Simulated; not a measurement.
# Te_O in MgO (Fm-3m): charge-transition levels and formation energies

Charge states of Te_O in MgO (Fm-3m), set against the band edges. Model: a cell of 54 host atoms with 1 O taken out and 1 Te put in.

Main program and level: unnamed code; place-levels on r2SCAN runs: charge-transition levels and formation energies with image-charge correction and potential alignment at the atomic sites; PAW set soft_1.

**What experiment says.**

“Electronic structure of alkaline earth and post-transition metal oxides” (2009, arxiv:0908.1581) quotes from earlier work for MgO, rocksalt (bulk crystal): band gap (literature experimental gap) 7.83 eV [Literature value based on experiment; other listed experimental values range from 7.7 to …].

Most raw output is cut from this account.

## Step 1: The structure

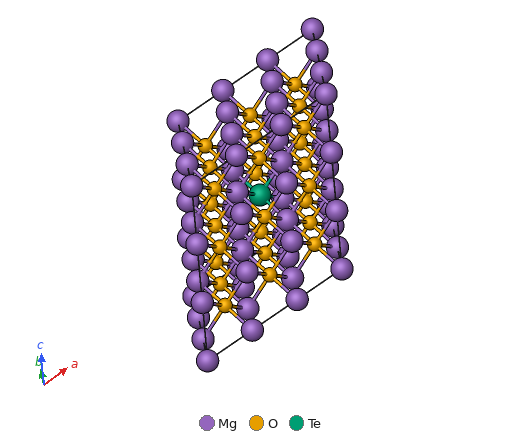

The cell as given, slightly off an axis (magnesium purple, oxygen orange, tellurium teal). Bonds to atoms that aren't drawn are left out. Some periodic images of atoms are drawn too.

The cell holds 54 atoms: 27 Mg, 26 O and 1 Te. Its edges and angles: a = 8.925 Å, b = 8.925 Å, c = 8.925 Å, α = 60.0°, β = 60.0°, γ = 60.0°. It derives from MgO (space group Fm-3m). Nearest the centre at fractional (0.500, 0.500, 0.500): Te28 at 0.00 Å, Mg51 at 2.10 Å, Mg47 at 2.10 Å, Mg35 at 2.10 Å, Mg45 at 2.10 Å, Mg29 at 2.10 Å, Mg33 at 2.10 Å, O30 at 2.98 Å.

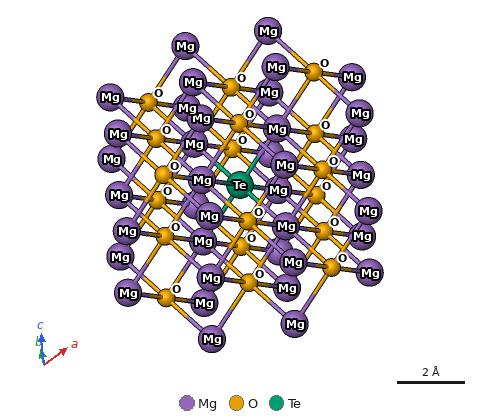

The atoms within 5 Å of the centre.

Screening for the image-charge correction: ε∞ = 3.24, ε0 = 10.37, from a response run on this crystal (DFPT, PBEsol) at that run's own cell.

The cell's shortest repeat is 8.9 Å.

## Step 2: Charge states

Levels follow from differences of total energies between charge states, each relaxed by itself.

Each atom starts 0.05 Å or so off its site in a random direction: a symmetric start keeps its symmetry, and would miss off-centre moves and Jahn–Teller distortions. Forces are taken at one point at (¼, ¼, ¼). The cell holds 1 electron more than the neutral one, with a uniform background that keeps it neutral on the whole. The electron count is odd, so at least one spin is unpaired; this run locks the moment at 1 μB.

The sampling was tested on the host first: at the k-points planned (1x1x1 shifted 0.25 0.25 0.25) its energy lies 0.020 eV an atom from the dense-mesh value, under the bound of 0.02 eV set for this test; that bounds the host's error, not the defect's.

One of the inputs; charge, spin and start change from state to state.

File qm1_M1.relax/input.yaml:

```yaml
crystal:
  lattice:
    - [0.0, 6.31124291, 6.31124291]
    - [6.31124291, 0.0, 6.31124291]
    - [6.31124291, 6.31124291, 0.0]
  atoms:
    - { symbol: Mg, position: [0.0, 0.0, 0.0] }
    - { symbol: O, position: [0.16666667, 0.16666667, 0.16666667] }
[... 7 atom lines left out ...]
    - { symbol: O, position: [0.16666667, 0.5, 0.5] }
[... 1 atom line left out ...]
    - { symbol: O, position: [0.16666667, 0.5, 0.83333333] }
[... 3 atom lines left out ...]
    - { symbol: O, position: [0.16666667, 0.83333333, 0.5] }
[... 4 atom lines left out ...]
    - { symbol: Mg, position: [0.33333333, 0.0, 0.33333333] }
    - { symbol: O, position: [0.5, 0.16666667, 0.5] }
[... 1 atom line left out ...]
    - { symbol: O, position: [0.5, 0.16666667, 0.83333333] }
[... 1 atom line left out ...]
    - { symbol: O, position: [0.5, 0.5, 0.16666667] }
[... 1 atom line left out ...]
    - { symbol: Te, position: [0.5, 0.5, 0.5] }
    - { symbol: Mg, position: [0.33333333, 0.33333333, 0.66666667] }
    - { symbol: O, position: [0.5, 0.5, 0.83333333] }
[... 1 atom line left out ...]
    - { symbol: O, position: [0.5, 0.83333333, 0.16666667] }
    - { symbol: Mg, position: [0.33333333, 0.66666667, 0.33333333] }
    - { symbol: O, position: [0.5, 0.83333333, 0.5] }
    - { symbol: Mg, position: [0.33333333, 0.66666667, 0.66666667] }
[... 4 atom lines left out ...]
    - { symbol: O, position: [0.83333333, 0.16666667, 0.5] }
[... 3 atom lines left out ...]
    - { symbol: O, position: [0.83333333, 0.5, 0.16666667] }
    - { symbol: Mg, position: [0.66666667, 0.33333333, 0.33333333] }
    - { symbol: O, position: [0.83333333, 0.5, 0.5] }
    - { symbol: Mg, position: [0.66666667, 0.33333333, 0.66666667] }
[... 3 atom lines left out ...]
    - { symbol: Mg, position: [0.66666667, 0.66666667, 0.33333333] }
[... 2 atom lines left out ...]
    - { symbol: O, position: [0.83333333, 0.83333333, 0.83333333] }
  host:
    repeats: [3, 3, 3]
    atoms:
      - { symbol: Mg, position: [0.0, 0.0, 0.0] }
      - { symbol: O, position: [0.5, 0.5, 0.5] }
total_charge: -1
basis:
  ecutwfc: 500
  xc_grid: 2
hamiltonian:
  xc: r2scan
  pseudopotentials: { kind: paw, paw: { folder: soft_1 } }
kpoints:
  mp_grid: { grid: [1, 1, 1], shift: [0.25, 0.25, 0.25] }
magnetization:
  spin_polarized: true
  initial_magnetization: 1
  spin_locking: { lock_magnetization: hard }
scf:
  occupations: { method: fixed }
  max_iter: 60
output:
  forces: true
  charged_corrections:
    epsilon: 3.24
    static_epsilon: 10.37
    defect_position: [0.5, 0.5, 0.5]
relax:
  f_tol: 0.02
  max_steps: 80
  random_displacement: { amplitude: 0.05, seed: 9762 }
checkpoint:
  write: "../qm1_M1.relax.run"
  compress: false
  write_wavefunctions: true
  write_every: 100000
```

Started as:

```sh
> dft run input.yaml --threads 4 --pin off --max-ram 7536MiB --backend cpu --events-out ev --progress --plain --runs-dir out
```

Defect states can disperse in a cell of this size, so the energy is taken again at a 2×2×2 shifted mesh, on the relaxed structure.

The run of this state that the levels use, under r2SCAN:

File qm1_M1.point/input.yaml:

```yaml
crystal:
  checkpoint: "../qm1_M1.relax.run"
  host: checkpoint
total_charge: -1
basis:
  ecutwfc: 500
  xc_grid: 2
hamiltonian:
  xc: r2scan
  pseudopotentials: { kind: paw, paw: { folder: soft_1 } }
kpoints:
  mp_grid: { grid: [2, 2, 2], shift: [0.5, 0.5, 0.5] }
magnetization:
  spin_polarized: true
  initial_magnetization: 1
  spin_locking: { lock_magnetization: hard }
scf:
  occupations: { method: fermi_dirac, width: 0.01 }
  max_iter: 60
output:
  forces: true
  eigenvalues: true
  charged_corrections:
    epsilon: 3.24
    static_epsilon: 10.37
    defect_position: [0.5, 0.5, 0.5]
  eigenstates: { localisation: true }
  populations: true
  efg: {}
  band_densities: [{ bands: [v1, v1] }, { bands: [c1, c1] }]
  write_density: true
  write_potential: true
  volumetric_format: npy
checkpoint:
  read: "../qm1_M1.relax.run"
  write: "../qm1_M1.point.run"
  compress: false
  write_wavefunctions: false
  write_every: 100000
```

Relaxations under r2SCAN at one point at (¼, ¼, ¼); times on 4 threads of Arm Neoverse V1, shared host:

```
charge  moment (μB)  occupations    outcome  steps  largest displacement against the far atoms (Å)     time
    −1            1        fixed  converged      6                                            0.28  2.8 min
     0            0        fixed  converged      7                                            0.28     81 s
    +1            1        fixed  converged      7                                            0.32  4.8 min
```

Single points under r2SCAN at a 2×2×2 shifted mesh; times on 4 threads of Arm Neoverse V1, shared host:

```
charge  moment (μB)  occupations    outcome     time
    −1            1  fermi-dirac  converged  2.9 min
     0            0  fermi-dirac  converged     74 s
    +1            1  fermi-dirac  converged  3.3 min
```

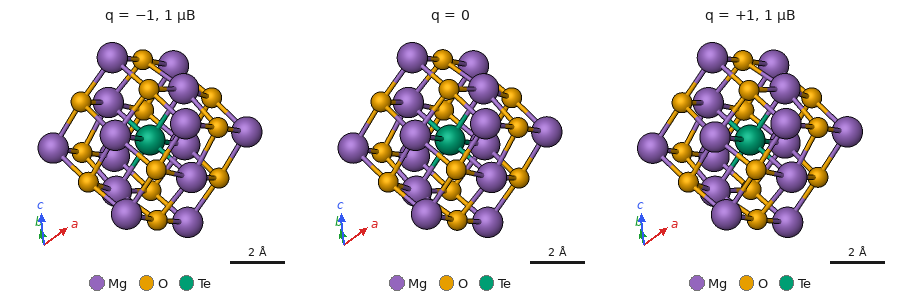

The structures near the centre after relaxation with r2SCAN, by charge.

Distances (Å) from Te28 to the nearest atoms after relaxation with r2SCAN:

```
charge  moment (μB)       1.       2.       3.       4.       5.       6.
    −1            1  Mg 2.39  Mg 2.39  Mg 2.39  Mg 2.39  Mg 2.39  Mg 2.39
     0            0  Mg 2.38  Mg 2.38  Mg 2.38  Mg 2.38  Mg 2.38  Mg 2.38
    +1            1  Mg 2.41  Mg 2.41  Mg 2.41  Mg 2.41  Mg 2.41  Mg 2.42
```

## Step 3: Placing the levels, r2SCAN

A charged cell interacts with its images and the background, and its potential has another zero than the host's. place-levels removes the first by a point-charge model, screened by the static dielectric constant since the ions have relaxed around the charge, and the second by comparing potentials at atoms far from the defect.

The host is a run of the defect-free crystal in the same cutoffs, grids and k-points, so that basis and sampling errors cancel in part in the differences. The host is run in a cell of 2 atoms on a matching mesh. Its band edges are searched through the zone by a band path, so the gap is smaller than, or equal to, that on the mesh. Chemical potentials are energies per atom of O (O2 molecule) and Te (trigonal tellurium), run with the same functional and cutoff.

File levels.point.yaml:

```yaml
host:
  run: host.point.run
states: [qm1_M1.point.run, q0.point.run, qp1_M1.point.run]
geometry_from:
  qm1_M1.point.run: qm1_M1.relax.run
  q0.point.run: q0.relax.run
  qp1_M1.point.run: qp1_M1.relax.run
chemical_potentials:
  O:
    energy: -565.989614
    dataset: <sha256 of the dataset>
  Te:
    energy: -6994.903559
    dataset: <sha256 of the dataset>
epsilon: 3.24
static_epsilon: 10.37
vertical:
  - { from: qm1_M1.point.run, to: qm1_M1.point_neutral.run }
  - { from: qp1_M1.point.run, to: qp1_M1.point_neutral.run }
```

Started as:

```sh
> dft place-levels levels.point.yaml -- --threads 4 --pin off --max-ram 7536MiB
```

The job ended after 0.35 s (4 threads of Arm Neoverse V1, shared host).

Levels between the charges placed, in eV above the valence top:

```
        gap (eV)  (+1/0)  (0/−1)
r2SCAN      5.68    1.34    5.72
```

Corrections by state:

```
charge  moment (μB)  image terms and alignment (eV)  band filling (eV)  ε used  over the lowest of its charge, as the program ranks them, band filling apart (eV)
    +1          1.0                           0.911                  -   10.37                                                                              0.000
     0          0.0                           0.000                  -       -                                                                              0.000
    −1          1.0                          -0.503             -1.324   10.37                                                                              0.000
```

The charged structures listed were also run neutral, and place-levels reads from each pair, by the potential or the spins, how wide the charge is by which they differ; that can be the carrier of either run.

```
charge  rms radius (Å)  spread where it is widest against the cell (Å)  wide from (Å)  reading
    +1             2.0                                            1.52           1.26     wide
    −1             4.2                                            2.43           1.26     wide
```

The neutral runs of these pairs need not share the spin of the lowest neutral state, and very wide values only mean spread over the cell.

From the program's caveats on the states, each cut to its opening words:

- charge +1 (1 μB): it parts from the run at its places by a charge that spreads by about 1.5 Å along one vector (1.3 Å or more is wide), by its potential at epsilon 3.24, taken [...]
- charge +1 (1 μB), 0, −1 (1 μB): its alignment with the host at atomic sites is doubtful: the cell is too small to show whether the defect's potential has decayed: take a larger one
- charge +1 (1 μB): the host's ions (past the first shell or, of a walk that freed a part, those that it held) aren't shown at rest: they stand up to 0.079 Å off their sites, 1.47 [...]
- charge +1 (1 μB), −1 (1 μB): flagged: stability check not made
- charge −1 (1 μB): it parts from the run at its places by a charge that spreads by about 2.4 Å along one vector (1.3 Å or more is wide), by its potential at epsilon 3.24, taken [...]
- charge −1 (1 μB): a band-filling correction moves a carrier to the host's band edge, which changes its energy by -1.324 eV
- charge −1 (1 μB): its moments are held at its close (magnetization.spin_locking), by a field of 0.407 eV a Bohr magneton, and its energy and levels are of the state that this [...]

The host's formation energy from the elements is -2.963 eV per atom; it sets how far the chemical potentials can move.

Limit set by the element alone; other compounds of these elements are not counted. Chemical potentials from the elements' reference states: Mg 0.00 eV, O -5.93 eV, Te 0.00 eV. Formation energies (Mg-rich), with the Fermi level at the valence top and at the conduction bottom (gap 5.68 eV):

```
charge  at valence top (eV)  at conduction bottom (eV)  correction included (eV)
    +1                 5.98                      11.66                      0.91
     0                 7.32                       7.32                      0.00
    −1                13.04                       7.36                     -1.83
```

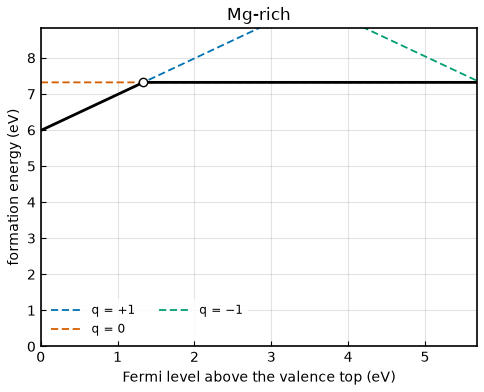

Formation energy against Fermi level; the thick line follows the lowest charge state and circles mark the transition levels.

Limit set by the element alone; other compounds of these elements are not counted. Chemical potentials from the elements' reference states: O 0.00 eV, Mg -5.93 eV, Te 0.00 eV. Formation energies (O-rich), with the Fermi level at the valence top and at the conduction bottom (gap 5.68 eV):

```
charge  at valence top (eV)  at conduction bottom (eV)  correction included (eV)
    +1                11.91                      17.59                      0.91
     0                13.25                      13.25                      0.00
    −1                18.97                      13.29                     -1.83
```

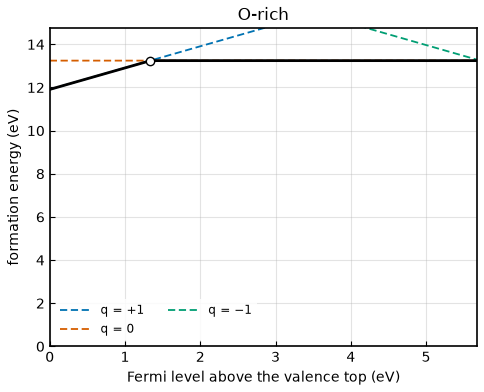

Formation energy against Fermi level; the thick line follows the lowest charge state and circles mark the transition levels.

## Step 4: Effect of the sampling

The relaxations' own energies give the levels at their sampling, for comparison.

File levels.relax_mesh.yaml:

```yaml
host:
  run: host.relax.run
states: [qm1_M1.relax.run, q0.relax.run, qp1_M1.relax.run]
chemical_potentials:
  O:
    energy: -565.989614
    dataset: <sha256 of the dataset>
  Te:
    energy: -6994.903559
    dataset: <sha256 of the dataset>
```

Started as:

```sh
> dft place-levels levels.relax_mesh.yaml -- --threads 4 --pin off --max-ram 7536MiB
```

Run time: 0.12 s. Hardware: 4 threads.

Levels between neighbouring charges, in eV above the valence top:

```
                        gap (eV)  (+1/0)  (0/−1)
one point at (¼, ¼, ¼)      5.66    1.49    5.71
  a 2×2×2 shifted mesh      5.68    1.34    5.72
```

Going from one point at (¼, ¼, ¼) to a 2×2×2 shifted mesh moves the levels that carry no band-filling term by up to 0.16 eV and formation energies against the elements by up to 0.20 eV; band-filling terms, which differ between samplings, are in these energies.

## Step 5: Summary of results

```yaml
gap_of_the_host: 5.68 eV (r2SCAN)
level_plus_1_over_0: 1.34 eV above the valence top
level_0_minus_1: 5.72 eV above the valence top, past the conduction bottom (7.05 eV above the valence top without the band-filling term)
lowest_of_the_charges_placed_just_above_the_valence_top_0p02_ev: +1
lowest_of_the_charges_placed_just_below_the_conduction_bottom_0p02_ev: 0
lowest_formation_energy_at_mid_gap_of_the_charges_run_mg_rich: 7.32 eV
lowest_formation_energy_at_mid_gap_of_the_charges_run_o_rich: 13.25 eV
```

**Reading.** Of the charges placed (−1, 0 and +1), the lowest changes at 1.34 eV (+1/0) above the valence top, in a gap of 5.68 eV. Charges above +1 were not placed, so these runs say nothing of levels that involve them. States placed: +1 at 1 μB; 0 at 0 μB; −1 at 1 μB. Other spin states or structures, where not listed, weren't placed. The program finds carriers beyond a band edge of the host and adds a band-filling term at charge −1 (-1.32 eV); steps to such a charge show no bound level, and a defect level inside a band would be read the same way. Te is taken at its element; compounds, which aren't counted here, bound the chemical potentials and would shift these formation energies. Going from one point at (¼, ¼, ¼) to a 2×2×2 shifted mesh moves the levels that carry no band-filling term by up to 0.16 eV and formation energies against the elements by up to 0.20 eV; band-filling terms, which differ between samplings, are in these energies. The program doubts the alignment of potentials for at least one state, a sign that the cell is small. What this leaves open: the images are only 8.9 Å apart; r2SCAN makes the gap too small and tends to spread out bound carriers; where a gas molecule sets a chemical potential or the host's formation energy, its binding is uncorrected; spin–orbit coupling, which can matter with heavy atoms, is left out; force components of up to 0.18 eV/Å remain in a run at the final settings.

Comparison with the measured values:

| quantity | measured | r2SCAN |
| --- | --- | --- |
| band gap (least gap of the host) (eV) | 7.83 | 5.68 (-2.15 eV) |

Measured values from arxiv:0908.1581 (2009).

Verdict: The band gap is off by -2.15 eV: a clear miss. Local and semilocal functionals usually give gaps below the measured ones. Zero-point and thermal motion shift the measured gap.

[Logs are printed without paths, hosts, clocks, repeated set-up lines and the standing remarks that a program may print on its own settings, such as how far it seeks lower states.]

[Hosts, paths, dates, database ids (printed as entryN), source tags and the programs' standing remarks are cut or masked in the printed files.]

[Where a table of states has a column of steps, it counts the stored structures, which are thinned; the runs took as many ionic steps or more.]

[A defect's name tells the site on which it was built; relaxed atoms can leave that site.]

[For some hosts the program warned that the k-mesh of the response run may be too coarse for force constants and the static dielectric constant; such warnings are not shown here.]
